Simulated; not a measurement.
**Molecular dynamics, with input and output: AlSi$_{8}$Cl$_{3}$O$_{16}$ (part 5 of 5)**

The same run, continued: AlSi$_{8}$Cl$_{3}$O$_{16}$ (slab, 28 atoms in the cell); DFT PBE, scalar-relativistic, plane waves, PAW, PAW set soft_1, no spin polarisation; cutoff 420 eV, 2×2×1 k-mesh, Fermi–Dirac smearing of 0.05 eV. The structure derives from an entry of the Crystallography Open Database. The input holds or restrains some coordinates. It belongs to a series of runs on one base structure; here: dynamics from the last frame of the run before.

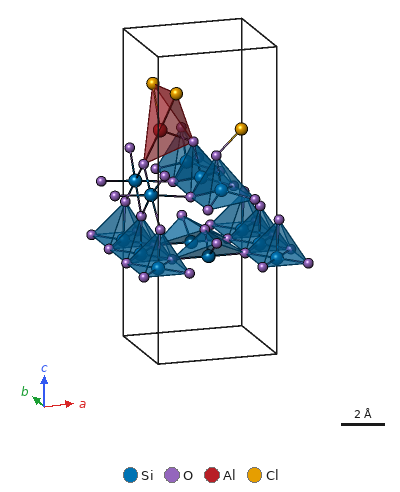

Figure 1. The geometry at step 267 of the log (polyhedral view of the cell of the calculation, with the vacuum cut short, seen slightly off an axis; polyhedra are completed across the faces of the cell).

**Trajectory as extended XYZ, continued**
```
28
Lattice="5.8780 0.0000 0.0000 0.0000 5.3204 0.0000 0.0000 0.0000 15.7489" Properties=species:S:1:pos:R:3:forces:R:3 step=233 time_fs=233.0 energy=-17951.77511 temperature=1286.3
Si    0.0000    0.0000    1.0000   -0.1183   0.0517   4.6081
Si    2.9390    1.3301    1.0000   -0.0146   1.5849   0.2823
O    -0.0574    0.0915    2.6941    0.7112  -0.3368   1.1474
O     1.1292    1.3301    1.0000   -1.2370   0.5271  -2.4613
O     3.0264    0.0250    2.0275   -0.6899   0.0053   0.2498
O     4.7489    1.3301    1.0000    1.2707   1.3658  -2.6919
Si    2.9985    0.0809    4.5650   -0.7240   1.6402   0.6038
Si    0.1494    1.3305    3.9722   -0.5120   1.2256   1.4054
O     2.5790    0.3399    6.2699    1.8293  -0.6682  -0.0448
O     4.1008    1.4443    4.4459    1.0385   0.2732  -1.3249
O     0.0762    0.0833    4.9669    0.6751   1.1472   2.8865
O     1.9005    1.6102    4.2335   -0.6014  -2.9320  -1.3168
Si    0.0000    2.6602    1.0000   -0.0230   0.1443   4.7206
Si    2.9390    3.9903    1.0000    0.0411   0.1887  -0.0448
O     0.0083    2.7147    2.9408   -0.3415  -0.1680  -0.6437
O     1.1292    3.9903    1.0000   -1.6275   0.1465  -2.4341
O     2.8364    2.7438    2.0895    1.2037  -1.9428  -0.7305
O     4.7489    3.9903    1.0000    1.4870  -0.6727  -2.4012
Si    3.0372    2.8058    4.5957    0.1067   0.3739   2.4978
Si    0.1051    4.0355    4.1357   -0.7105  -0.7245   1.1710
O     3.1042    3.1406    6.3678   -1.1422  -1.4453  -3.2441
O     4.1507    4.0966    4.2586   -1.2950  -0.2669  -0.4877
O     0.3318    2.8858    5.4733   -1.1271   0.3337  -0.5305
O     1.7951    4.1520    4.0366    4.5100   0.2670   0.2841
Al    1.4796    3.2497    6.9252   -0.2445  -2.2589  -2.7588
Cl    1.0661    1.5992    8.7204   -0.0143   0.5409  -0.6596
Cl    4.1043    5.6102    7.2947   -1.6250   0.2381  -0.6441
Cl    1.0614    4.3116    8.5803   -0.8256   1.3622   2.5622
28
Lattice="5.8780 0.0000 0.0000 0.0000 5.3204 0.0000 0.0000 0.0000 15.7489" Properties=species:S:1:pos:R:3:forces:R:3 step=244 time_fs=244.0 energy=-17952.67174 temperature=1632.5
Si    0.0000    0.0000    1.0000   -0.0508  -0.0056   5.2921
Si    2.9390    1.3301    1.0000    0.2087   1.4440  -0.2856
O     0.0324    0.0235    2.8514   -0.4350   0.1700  -2.6918
O     1.1292    1.3301    1.0000   -1.3067   0.5793  -2.0612
O     2.9621    0.0575    2.0107    0.0358  -1.4868  -0.0145
O     4.7489    1.3301    1.0000    1.7931   0.3036  -2.2938
Si    3.0850    0.0775    4.6057   -2.3225   0.8809  -0.5518
Si    0.0835    1.3505    3.9720    0.6347  -1.3890   3.3077
O     2.7788    0.3905    6.2727   -0.4015  -0.8125  -0.5169
O     4.1598    1.4244    4.4194    1.3044   1.1191  -0.6510
O     0.1750    0.1135    5.0697    0.2729   0.7944   2.1240
O     1.9893    1.4237    4.1640   -1.2839  -0.4675  -0.3818
Si    0.0000    2.6602    1.0000   -0.1092   0.0149   4.5701
Si    2.9390    3.9903    1.0000    0.1667   0.1693   0.5396
O     0.0123    2.6519    2.9974   -0.3392   1.7344  -2.4304
O     1.1292    3.9903    1.0000   -1.3083  -0.3629  -1.8577
O     3.0243    2.6744    2.0433   -0.5098  -0.3111  -0.8287
O     4.7489    3.9903    1.0000    1.7555  -0.0660  -2.0506
Si    2.9805    2.7167    4.6638    0.3070   1.9662  -0.4546
Si    0.1568    4.0783    4.1777    0.0602   0.3832  -0.8222
O     2.9213    3.0784    6.3158    1.7744  -1.1638  -2.6259
O     4.0597    4.1408    4.2311    2.6666  -2.2667   0.4056
O     0.3406    2.9423    5.3753   -0.9497  -1.6596   1.5371
O     1.9003    4.0400    3.9052    0.9345   0.4014   1.9041
Al    1.3896    3.1776    6.8749   -2.6525  -0.9430   0.4434
Cl    1.1899    1.5551    8.8472   -0.2219   0.9639  -1.0575
Cl    4.1149    5.6003    7.2865    0.2492  -0.0010   0.6346
Cl    1.0957    4.3202    8.6420   -0.2727   0.0110   0.8178
28
Lattice="5.8780 0.0000 0.0000 0.0000 5.3204 0.0000 0.0000 0.0000 15.7489" Properties=species:S:1:pos:R:3:forces:R:3 step=256 time_fs=256.0 energy=-17951.65335 temperature=1240.1
Si    0.0000    0.0000    1.0000    0.0018  -0.1007   4.8852
Si    2.9390    1.3301    1.0000    0.0120  -1.5599  -1.3882
O     0.0998   -0.0288    2.8556   -0.7017   1.1694   0.3828
O     1.1292    1.3301    1.0000   -1.0587   0.5240  -2.0948
O     2.8963   -0.0066    1.9909    0.7530   0.1555   0.0489
O     4.7489    1.3301    1.0000    2.2697  -1.0310  -2.5859
Si    3.0991    0.0950    4.6166    1.2360  -2.4785  -2.2133
Si    0.0450    1.3334    4.0966    2.1870   0.8032  -0.2337
O     2.9555    0.3818    6.2279   -2.0516  -0.6212  -0.5122
O     4.2853    1.4718    4.3426   -3.0810  -0.5405   0.3325
O     0.2991    0.1942    5.3293   -0.6109  -2.0002  -2.0209
O     1.9960    1.2012    4.0568    0.2469   3.5388   0.4147
Si    0.0000    2.6602    1.0000   -0.1781   0.0651   5.3346
Si    2.9390    3.9903    1.0000    0.3976  -0.5361  -0.1849
O     0.0014    2.6838    2.9038    0.9573  -0.4583   0.5985
O     1.1292    3.9903    1.0000   -1.0002  -0.6673  -2.1260
O     3.1835    2.5904    1.9448   -2.1351   2.5192   1.2790
O     4.7489    3.9903    1.0000    1.8297   0.5780  -2.4033
Si    2.9473    2.6938    4.6726    2.3654  -0.1125  -6.3156
Si    0.2057    4.1329    4.1912   -0.6048  -0.2581  -0.6844
O     2.8060    2.9346    6.1520   -1.0637   0.3770   4.9830
O     4.1526    4.0539    4.2407    2.2324   1.0947   1.2054
O     0.2733    2.8855    5.3653   -0.5116  -1.0215  -0.3281
O     2.0787    3.9535    3.9072   -3.4825   0.9426   1.5804
Al    1.1976    3.0492    6.8358    0.9769  -0.2836   2.4096
Cl    1.3165    1.5434    8.9456   -0.4528   1.2287  -1.3449
Cl    4.1392    5.5887    7.3061    1.5577  -0.2787   1.8684
Cl    1.1218    4.3302    8.7389   -0.0905  -1.0482  -0.8869
28
Lattice="5.8780 0.0000 0.0000 0.0000 5.3204 0.0000 0.0000 0.0000 15.7489" Properties=species:S:1:pos:R:3:forces:R:3 step=267 time_fs=267.0 energy=-17951.89602 temperature=1333.1
Si    0.0000    0.0000    1.0000    0.1165  -0.0805   4.9857
Si    2.9390    1.3301    1.0000    0.0877  -1.0475  -1.0228
O     0.1106    0.0020    2.8647   -0.5318   0.7804   0.9900
O     1.1292    1.3301    1.0000   -0.9711   0.3011  -2.1943
O     2.8888   -0.0555    1.9850    0.9072   1.9651   1.1100
O     4.7489    1.3301    1.0000    1.9653  -1.0086  -2.3541
Si    3.1436    0.0294    4.5436    0.5562  -0.5018  -0.6493
Si    0.0912    1.3443    4.2191    1.4509   1.4420  -0.7266
O     2.9877    0.3227    6.1615    0.0195  -0.8935   1.2099
O     4.2274    1.4822    4.2835    0.0363  -1.7070  -0.3101
O     0.3711    0.1385    5.4346   -0.9871  -1.1167  -3.4414
O     2.0115    1.2274    3.9887   -0.0600   2.0420   0.7059
Si    0.0000    2.6602    1.0000    0.0138   0.1167   5.8965
Si    2.9390    3.9903    1.0000    0.2066  -0.3797  -1.9260
O     0.0520    2.6980    2.8420    0.7062  -0.4989   1.5513
O     1.1292    3.9903    1.0000   -1.0468  -0.3950  -2.4334
O     3.1786    2.6607    1.9358   -2.0590  -0.2292   2.0167
O     4.7489    3.9903    1.0000    1.9830   0.9010  -2.6445
Si    3.0005    2.6741    4.4928    0.4912  -0.5316   3.1535
Si    0.2296    4.1736    4.1751   -0.3714  -1.9378   0.1243
O     2.6618    2.8139    6.2259    0.4829   0.1530  -2.3242
O     4.3752    4.0281    4.3270   -3.8385   1.4348   0.0280
O     0.1765    2.7500    5.3504    0.4245  -0.0398  -0.5617
O     2.0280    3.9505    4.0240   -0.0749   1.7184   0.0699
Al    1.0507    2.9164    6.8960    2.1207  -0.2353   1.2829
Cl    1.4165    1.5726    8.9909   -0.8547   0.7161  -1.2283
Cl    4.2039    5.5697    7.3761   -0.6174  -0.2009  -0.4954
Cl    1.1420    4.3075    8.8034   -0.1559  -0.7669  -0.8124
28
Lattice="5.8780 0.0000 0.0000 0.0000 5.3204 0.0000 0.0000 0.0000 15.7489" Properties=species:S:1:pos:R:3:forces:R:3 step=278 time_fs=278.0 energy=-17951.62247 temperature=1227.4
Si    0.0000    0.0000    1.0000    0.2753   0.1759   6.2292
Si    2.9390    1.3301    1.0000    0.0781   0.9064   0.2123
O     0.0832    0.0826    2.9288   -0.1880  -0.7539  -1.0734
O     1.1292    1.3301    1.0000   -1.2494   0.1218  -2.4765
O     2.9439    0.0091    2.0431    0.4339  -0.2387   0.0730
O     4.7489    1.3301    1.0000    1.6803  -0.0356  -2.1913
Si    3.2061   -0.0541    4.4466   -2.0131   2.9580   1.5072
Si    0.2001    1.3942    4.3001    0.5844  -2.5857  -3.3546
O     3.0092    0.2023    6.1670    0.3862  -0.5699   0.8175
O     4.1685    1.3816    4.2083    2.6213  -0.3796  -0.0949
O     0.3745    0.0114    5.3172   -0.8282   1.4053  -0.3900
O     2.0126    1.3936    3.9702   -1.3126  -1.1153   0.8549
Si    0.0000    2.6602    1.0000    0.3373  -0.0155   6.5728
Si    2.9390    3.9903    1.0000    0.0465   0.4528  -0.5694
O     0.1472    2.6848    2.8816   -0.6103   0.8164   0.7107
O     1.1292    3.9903    1.0000   -1.3670   0.2234  -2.4387
O     3.0345    2.7281    2.0606   -0.3386  -1.4185   0.3027
O     4.7489    3.9903    1.0000    1.9070   0.4256  -2.2980
Si    3.0697    2.6426    4.4101   -1.9402   0.7350   3.4770
Si    0.2363    4.1433    4.1570   -0.4819  -1.2828  -0.9169
O     2.5426    2.7056    6.1847    1.0282   0.3439  -1.5428
O     4.3659    4.0851    4.4154   -2.4951  -1.9294  -1.2720
O     0.1046    2.6282    5.3186    0.5624   2.6474   2.6284
O     1.9700    4.0512    4.1484    2.6697  -0.4353  -0.9245
Al    0.9936    2.7741    7.0087    2.3758   0.0072  -0.8240
Cl    1.4890    1.6246    8.9964   -1.0047  -0.1350  -0.8498
Cl    4.2540    5.5439    7.4344   -1.0536  -0.1773  -1.5194
Cl    1.1576    4.2604    8.8412   -0.1037  -0.1465  -0.6496
28
Lattice="5.8780 0.0000 0.0000 0.0000 5.3204 0.0000 0.0000 0.0000 15.7489" Properties=species:S:1:pos:R:3:forces:R:3 step=289 time_fs=289.0 energy=-17951.16116 temperature=1048.7
Si    0.0000    0.0000    1.0000    0.2634   0.3357   6.8479
Si    2.9390    1.3301    1.0000   -0.0695   1.4083   1.3105
O     0.0458    0.1099    2.9167    0.6199  -1.8825  -2.5533
O     1.1292    1.3301    1.0000   -1.4804   0.1751  -2.4678
O     3.0276    0.0647    2.1076   -0.4698  -1.5170  -0.9900
O     4.7489    1.3301    1.0000    1.7596   0.8377  -2.1567
Si    3.1965   -0.0243    4.4037   -0.6550   2.3466   1.5826
Si    0.3234    1.3683    4.2682   -2.9082  -0.6584  -0.8624
O     3.0542    0.0433    6.2339   -0.0926   0.1645   0.2783
O     4.2557    1.2652    4.1318   -1.0436   2.2431   0.9338
O     0.3188   -0.0257    5.1702   -0.4391   1.4347   2.0929
O     1.9475    1.4881    4.0095    1.6466  -2.6401   0.1784
Si    0.0000    2.6602    1.0000    0.4900  -0.0476   6.0380
Si    2.9390    3.9903    1.0000   -0.0300  -0.1642   1.6037
O     0.2023    2.7215    2.9720   -1.2272   0.4473  -0.5887
O     1.1292    3.9903    1.0000   -1.5827   0.3622  -2.4014
O     2.8656    2.7084    2.1977    1.3464   0.0067  -2.7139
O     4.7489    3.9903    1.0000    1.7375  -0.2887  -1.8993
Si    3.0752    2.6382    4.4659   -0.1214   1.0861   1.4808
Si    0.2260    4.0591    4.1081   -0.5490   0.1479   0.3237
O     2.4972    2.6190    6.0428    1.0690   0.0064   1.6218
O     4.2037    4.0094    4.4182    2.6257  -2.3506  -1.5263
O     0.0736    2.6500    5.4293    0.5679   0.1161   0.1811
O     2.0520    4.1262    4.2061   -1.9754  -1.5231  -1.6597
Al    1.0369    2.6344    7.0860    1.9665   0.8133  -2.7021
Cl    1.5300    1.6710    8.9753   -0.6716  -1.3021  -0.0061
Cl    4.2711    5.5125    7.4461   -0.6667  -0.0475  -1.2307
Cl    1.1695    4.2086    8.8571   -0.1102   0.4899  -0.7152
28
Lattice="5.8780 0.0000 0.0000 0.0000 5.3204 0.0000 0.0000 0.0000 15.7489" Properties=species:S:1:pos:R:3:forces:R:3 step=300 time_fs=300.0 energy=-17951.25000 temperature=1083.5
Si    0.0000    0.0000    1.0000    0.2305  -0.0076   6.1546
Si    2.9390    1.3301    1.0000   -0.1004   0.6804   1.4121
O     0.0478    0.0187    2.7518    0.6094  -0.3081   0.8951
O     1.1292    1.3301    1.0000   -1.5412   0.2697  -2.5462
O     3.0799    0.0238    2.1061   -0.9618  -0.5212  -1.0185
O     4.7489    1.3301    1.0000    1.6921   1.2815  -2.1831
Si    3.1530    0.0855    4.4250    0.4024  -2.5355   1.2221
Si    0.3342    1.3092    4.1879   -3.7398   1.1691  -0.0695
O     3.0894   -0.1087    6.3068   -0.9548   0.2285  -2.1153
O     4.2911    1.2862    4.1159   -1.4456   1.1464   0.9598
O     0.2304    0.0201    5.1482   -0.0834  -1.3414   0.3639
O     1.9845    1.4066    4.0615    1.3098  -1.3593  -0.4239
Si    0.0000    2.6602    1.0000    0.4856   0.1634   5.2561
Si    2.9390    3.9903    1.0000   -0.1334  -0.1887   1.5595
O     0.1789    2.7633    3.0131   -0.2302  -2.8886  -1.9599
O     1.1292    3.9903    1.0000   -1.4762   0.0015  -2.8264
O     2.7866    2.6782    2.1554    1.7893  -0.0596  -2.7717
O     4.7489    3.9903    1.0000    1.5562  -1.0013  -2.2000
Si    3.0691    2.6726    4.5737    0.1107   0.2657  -1.6967
Si    0.1918    3.9901    4.0819   -0.5569   2.6821   3.2491
O     2.5245    2.5338    6.0236    1.2930  -0.0984   3.5358
O     4.2014    3.8093    4.3150    2.0454   3.3570  -0.8205
O     0.0850    2.6997    5.5673    0.8106  -0.9548  -1.6557
O     2.0343    4.1092    4.1569   -1.2414  -0.4834  -0.3478
Al    1.1608    2.5292    7.0541    0.1200   1.3908  -2.1172
Cl    1.5483    1.6764    8.9535   -0.5202  -1.7741   0.5782
Cl    4.2690    5.4800    7.4210    0.4562   0.2058   0.2180
Cl    1.1784    4.1717    8.8497    0.0741   0.6802  -0.6518
```

**Key numbers**

```json
{"quantity": "outcome", "value": "finished"}
{"quantity": "mean temperature over the second half", "value": "1337 K"}
{"quantity": "trajectory", "value": "300 steps, 300 fs"}
{"quantity": "ensemble", "value": "nve"}
{"quantity": "temperature in the input", "value": "1800.0 K"}
{"quantity": "time step", "value": "1 fs"}
{"quantity": "electrons treated", "value": "152"}
{"quantity": "potential energy (free energy of the electrons) (last step)", "value": "−17951.2500 eV"}
{"quantity": "Fermi energy (last step)", "value": "3.121 eV"}
{"quantity": "largest force (length of the vector) (last step), held atoms and coordinates included", "value": "6.159 eV/Å"}
{"quantity": "hardware", "value": "2 threads of Arm Neoverse V1, 24 GiB of memory available, shared host"}
{"quantity": "wall time", "value": "25 min (CPU time 49 min)"}
{"quantity": "peak memory", "value": "1 GiB"}
```

The input asks for low accuracy. The k-point mesh may be coarse for a cell of this size, so the results may not be converged. So short a trajectory is not equilibrated.
